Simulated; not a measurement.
Single-point calculation, with input and output: Ru

The run: single-point calculation of Ru (Cmcm, 8 atoms in the cell). Method and program: DFT PBE, scalar-relativistic, plane waves, PAW, no spin polarisation.

The structure derives from a Materials Project entry. It belongs to a series of runs on one base structure; here: band edges of the strained film's bulk. Figures and captions count atoms from 1; the log counts them from 0 in places.

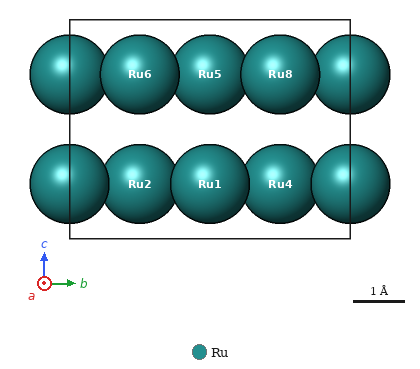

Figure 1. The input geometry (spheres-only view of the cell of the calculation, along the a axis; atoms are numbered from 1 in the order of the input). An atom can appear more than once, as a periodic image.

### Summary

| quantity | value |
| --- | --- |
| outcome | converged |
| space group (tolerance 0.01 Å) | Cmcm (63) |
| electrons treated | 128 |
| free energy | −47029.4754 eV |
| Fermi energy | 23.220 eV |
| gap on the k-point mesh | none (metallic) |
| pressure | 0.96 GPa |
| largest force (length of the vector) | 0.001 eV/Å |
| hardware | 8 threads of Intel Xeon (Granite Rapids), 32 GiB of memory available, shared host |
| wall time | 3.4 s (CPU time 23 s) |
| peak memory | 1.1 GiB |

### The input
```yaml
crystal:
  lattice:
    - [4.6433174325, 0.0, 0.0]
    - [0.0, 5.508621624, 0.0]
    - [0.0, 0.0, 4.2943202304]
  atoms:
    - { symbol: Ru, position: [0.6676156137, 0.5, 0.25] }
    - { symbol: Ru, position: [0.1676156137, 0.25, 0.25] }
    - { symbol: Ru, position: [0.6676156137, 0.0, 0.25] }
    - { symbol: Ru, position: [0.1676156137, 0.75, 0.25] }
    - { symbol: Ru, position: [0.3323843863, 0.5, 0.75] }
    - { symbol: Ru, position: [0.8323843863, 0.25, 0.75] }
    - { symbol: Ru, position: [0.3323843863, 0.0, 0.75] }
    - { symbol: Ru, position: [0.8323843863, 0.75, 0.75] }
basis:
  ecutwfc: 420
kpoints:
  mp_grid: { grid: [8, 7, 8] }
hamiltonian:
  xc: pbe
scf:
  occupations: { method: gaussian, width: 0.1 }
output:
  forces: true
  stress: true
  eigenvalues: true
```

Launch command:
```bash
dft run input.yaml --threads 8 --pin off --max-ram 28672MiB --backend cpu --events-out ev --progress --plain --runs-dir out
```

### Log
```
Engine: dft, x86_64-unknown-linux-gnu
Pseudopotentials: kind: paw
Pseudopotential: Ru, paw, valence charge 16, recommended cutoff 420 eV (normal), Ru.paw
Functional definition: PBE
  parameter kappa = 0.804
  parameter beta = 0.06672455060314922
  exchange = pbe_x(kappa = kappa, mu = beta*pi^2/3)
  correlation = pbe_c(beta = beta)
Crystal: 8 atoms, lattice volume = 109.841 Å³
Basis set: ecut = 420 eV, 2131 PW (Γ), exchange–correlation on 64×80×60 points (8 copies of the dense FFT grid, shifted against one another)
Bands: 77, of which v1, the nominal top of the filled ones, is band 64 counted from 1 (63 counted from 0)
Symmetry: 32 space group operations
Space group: Cmcm (ITA 63), of the structure as read, at distance tolerance 4.8e-5 Å
k-points: 100 of 448
Non-local potential: Ru, projectors of the file, l = 0: 3, l = 1: 2, l = 2: 2, l = 3: 1
PAW form: soft (Blöchl's): semilocal exchange-correlation on the pseudo side does not see the compensation charge
PAW one-centre angular grid: Ru, 590 points (default); XC on 64 Gauss nodes
Initial density: superposition of atomic densities (neutral atoms: chi_scale 0, normalization atom), corrected by the library's trained network
Initial wavefunctions: pseudopotential atomic-orbital guess
Functional: x = pbe(κ = 0.804, μ = 0.2195149727645171), c = pbe(β = 0.06672455060314922)
SCF iter   1: F=—  HF=-47029.459362 eV  |F-HF|=—  |Δ(HF+E_count)|=         —  Δρ=6.45e-3  dr2=9.12e-3  ethr=1.77e-3  ⟨swp⟩=5.2  Hψ=24154  notcnv=0
preconditioner: auto → Kerker (q_TF=auto, 2.799 Å⁻¹)  [metal: Δε(μ)=0.011 eV  Ē_g=4.863 eV  σ=0.100 eV  W_gap=0.06  n_scr=38 (ndim 8)  ℏωp=28.3 eV  f_vac=0.000  D(μ)=7.41/eV (n_scr^D=82)]
SCF iter   2: F=—  HF=-47029.471179 eV  |F-HF|=—  |Δ(HF+E_count)|=   1.18e-2  Δρ=3.78e-3  dr2=3.26e-3  ethr=7.13e-6  ⟨swp⟩=2.0  Hψ=13635  notcnv=0
SCF iter   3: F=—  HF=-47029.475596 eV  |F-HF|=—  |Δ(HF+E_count)|=   4.42e-3  Δρ=2.39e-4  dr2=2.35e-5  ethr=2.54e-6  ⟨swp⟩=2.0  Hψ=10148  notcnv=0
SCF iter   4: F=—  HF=-47029.475411 eV  |F-HF|=—  |Δ(HF+E_count)|=   1.85e-4  Δρ=6.98e-5  dr2=2.26e-6  ethr=1.83e-8  ⟨swp⟩=2.0  Hψ=13682  notcnv=0
SCF iter   5: F=—  HF=-47029.475411 eV  |F-HF|=—  |Δ(HF+E_count)|=   6.00e-7  Δρ=1.59e-5  dr2=1.98e-7  ethr=1.76e-9  ⟨swp⟩=2.5  Hψ=10235  notcnv=0
SCF iter   6: F=-47029.475411 eV  HF=-47029.475411 eV  |F-HF|=1.84e-9  |Δ(HF+E_count)|=   2.49e-8  Δρ=2.84e-6  dr2=5.88e-9  ethr=7.81e-11  ⟨swp⟩=7.2  Hψ=26531  notcnv=0
SCF 1 converged in 6 iterations: F = -47029.475411 eV  dr2 = 5.88e-9
  greatest PAW one-centre occupation: 0.998 electrons in one spin orbital (limit 2), on the Ru atom at site 7 (counted from 0), in its partial waves of l = 0
```

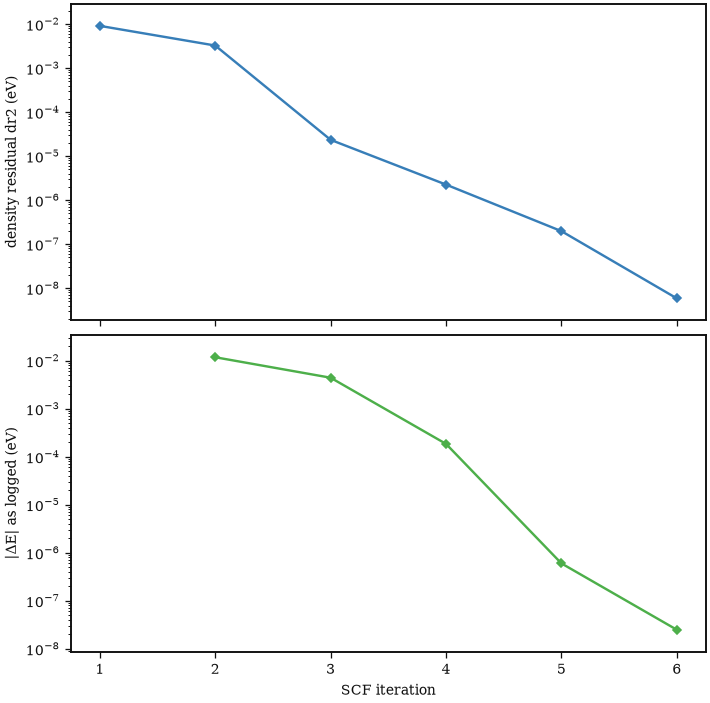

Figure 2. Convergence of the self-consistent field: density residual dr2 and size of the energy change against the SCF iteration. The residual falls at every step.

```
SCF converged after 6 iterations
Free energy (F): -47029.475411 eV
Harris-Foulkes:  -47029.475411 eV  (|F-HF|=1.84e-9)
Internal energy: -47029.438318 eV  (E = F + TS)
E sigma→0 (E₀):  -47029.456864 eV
Entropy (-TS):   -0.037093 eV (-4.637 meV/atom)
Fermi energy:    23.219708 eV
--- Per-component energies (eV) ---
  E_band       = -461.224502
  E_kinetic    = 4111.797722
  E_local      = -10157.300255  (includes V_loc(G=0)·N_el)
  E_nonlocal   = 2743.398926
  E_hartree    = 3263.582928
  E_xc         = -1524.391103
  E_vxc        = -1913.840747  (∫ρ·V_xc dr)
  E_paw        = -27685.284521  (= ΣΔE_a)
  E_vpaw       = -1772.445236  (= ΣTr[D̂ρ^β])
  E_aug_tail   = -0.001530  (compensation charges beyond the density's cutoff)
  E_ewald      = -17781.240486
  E_smearing   = -0.037093  (= −TS)
  E_closure    = 0.000000  (closes the sum)
  Σ components = -47029.475411   (vs F -47029.475411, Δ=0.00e0)
--- Forces (eV/Å), atoms counted from 1 ---
  atom   1  Ru     0.00064376    -0.00000000     0.00000000
  atom   2  Ru     0.00064376    -0.00000000    -0.00000000
  atom   3  Ru     0.00064376    -0.00000000     0.00000000
  atom   4  Ru     0.00064376    -0.00000000    -0.00000000
  atom   5  Ru    -0.00064376     0.00000000    -0.00000000
  atom   6  Ru    -0.00064376     0.00000000     0.00000000
  atom   7  Ru    -0.00064376     0.00000000    -0.00000000
  atom   8  Ru    -0.00064376     0.00000000     0.00000000
  max |Σ_I F_I| component: 5.20e-18 eV/Å
--- Stress (GPa, compression-positive) ---
        6.538754      -0.000000      -0.000000
       -0.000000      -3.646088       0.000000
       -0.000000       0.000000      -0.007103
  P = ⅓ Tr σ = 0.9619 GPa (9.619 kbar)
--- Band table (eV; the first three rows and the last of 100) ---
  k-point 0: bands = ["-49.9098", "-49.7488", "-49.7488", "-49.7327", "-49.7130", "-49.6808", "-49.6808", "-49.6727", "-20.3808", "-20.2202", "-20.0270", "-20.0129", "-20.0129", "-19.9299", "-19.9299", "-19.9287", "-19.9287", "-19.8952", "-19.7596", "-19.7596", "-19.7385", "-19.5941", "-19.5941", "-19.5608", "-19.5484", "-19.5484", "-19.4911", "-19.4638", "-19.4565", "-19.3226", "-19.3007", "-19.2728", "15.2829", "17.0848", "17.1394", "17.7414", "17.8698", "18.0318", "18.0318", "18.5576", "18.5576", "18.7681", "18.7681", "19.3224", "19.3224", "20.0422", "20.1942", "20.1942", "20.3970", "20.8267", "20.9023", "21.0255", "21.0255", "21.1115", "21.2281", "21.5366", "21.5440", "21.6189", "21.6189", "21.7468", "21.8781", "21.9013", "23.2633", "23.2633", "24.3398", "24.3954", "24.4946", "24.6042", "24.6042", "24.6703", "24.7172", "24.7172", "25.0505", "25.0624", "26.6944", "26.6944", "27.3048"]
  k-point 1: bands = ["-49.9024", "-49.7462", "-49.7462", "-49.7304", "-49.7206", "-49.6834", "-49.6834", "-49.6750", "-20.3405", "-20.2497", "-20.0633", "-20.0385", "-20.0385", "-20.0171", "-20.0171", "-19.8447", "-19.8061", "-19.8061", "-19.7948", "-19.7948", "-19.7279", "-19.6024", "-19.6024", "-19.5435", "-19.5130", "-19.5130", "-19.4848", "-19.4675", "-19.4578", "-19.3291", "-19.3169", "-19.3070", "15.4560", "17.1413", "17.2191", "17.2794", "18.0328", "18.0328", "18.4750", "18.5744", "18.5744", "18.9122", "18.9122", "19.0957", "19.0957", "20.1641", "20.1755", "20.3120", "20.4967", "20.4967", "20.7420", "20.7849", "20.8677", "20.8677", "21.0119", "21.4323", "21.5837", "21.5837", "21.8401", "21.9703", "22.1508", "22.7215", "23.2898", "23.2898", "23.9226", "24.3435", "24.3646", "24.3646", "24.4089", "24.5728", "24.7096", "24.7096", "24.8612", "25.0507", "26.8419", "26.8419", "27.0012"]
  k-point 2: bands = ["-49.8813", "-49.7422", "-49.7388", "-49.7388", "-49.7239", "-49.6907", "-49.6907", "-49.6815", "-20.2948", "-20.2249", "-20.1448", "-20.1159", "-20.1159", "-20.0452", "-20.0452", "-19.8290", "-19.8290", "-19.7398", "-19.7089", "-19.7089", "-19.6979", "-19.6058", "-19.6058", "-19.5164", "-19.4985", "-19.4666", "-19.4628", "-19.4628", "-19.4481", "-19.4339", "-19.3475", "-19.3247", "15.9432", "17.0031", "17.2800", "17.4192", "18.0488", "18.0488", "18.4685", "18.4685", "19.0104", "19.0104", "19.0197", "19.1693", "19.2998", "19.2998", "20.1913", "20.4995", "20.4995", "20.5332", "20.5682", "20.6312", "20.7689", "20.8403", "20.8403", "21.1818", "21.5229", "21.5229", "21.9262", "22.4851", "22.6421", "22.6954", "23.2367", "23.2367", "23.8480", "23.8480", "23.9081", "24.0802", "24.2919", "24.3815", "24.8052", "24.9060", "24.9060", "25.0171", "26.1658", "27.1180", "27.1180"]
  k-point 99: bands = ["-49.7410", "-49.7410", "-49.7410", "-49.7410", "-49.7315", "-49.7315", "-49.7315", "-49.7315", "-20.1433", "-20.1433", "-20.1433", "-20.1433", "-20.0779", "-20.0779", "-20.0779", "-20.0779", "-19.6106", "-19.6106", "-19.6106", "-19.6106", "-19.6087", "-19.6087", "-19.6087", "-19.6087", "-19.4935", "-19.4935", "-19.4935", "-19.4935", "-19.4875", "-19.4875", "-19.4875", "-19.4875", "17.7868", "17.7868", "17.7868", "17.7868", "18.0676", "18.0676", "18.0676", "18.0676", "19.2462", "19.2462", "19.2462", "19.2462", "19.5726", "19.5726", "19.5726", "19.5726", "20.4112", "20.4112", "20.4112", "20.4112", "21.2418", "21.2418", "21.2418", "21.2418", "21.8530", "21.8530", "21.8530", "21.8530", "22.0430", "22.0430", "22.0430", "22.0430", "24.4589", "24.4589", "24.4589", "24.4589", "24.6232", "24.6232", "24.6232", "24.6232", "25.5067", "25.5067", "25.5067", "25.5067", "25.8966"]
```

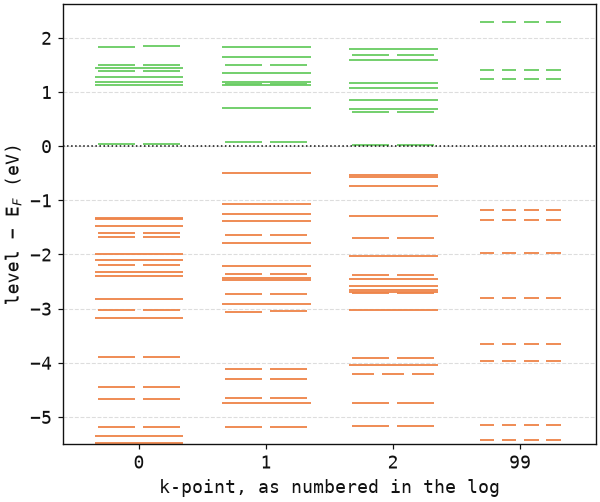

Figure 3. Kohn–Sham levels near the Fermi level (dotted) at the few k-points that the log prints; levels within 0.02 eV of each other stand side by side. The system is metallic on the full mesh.
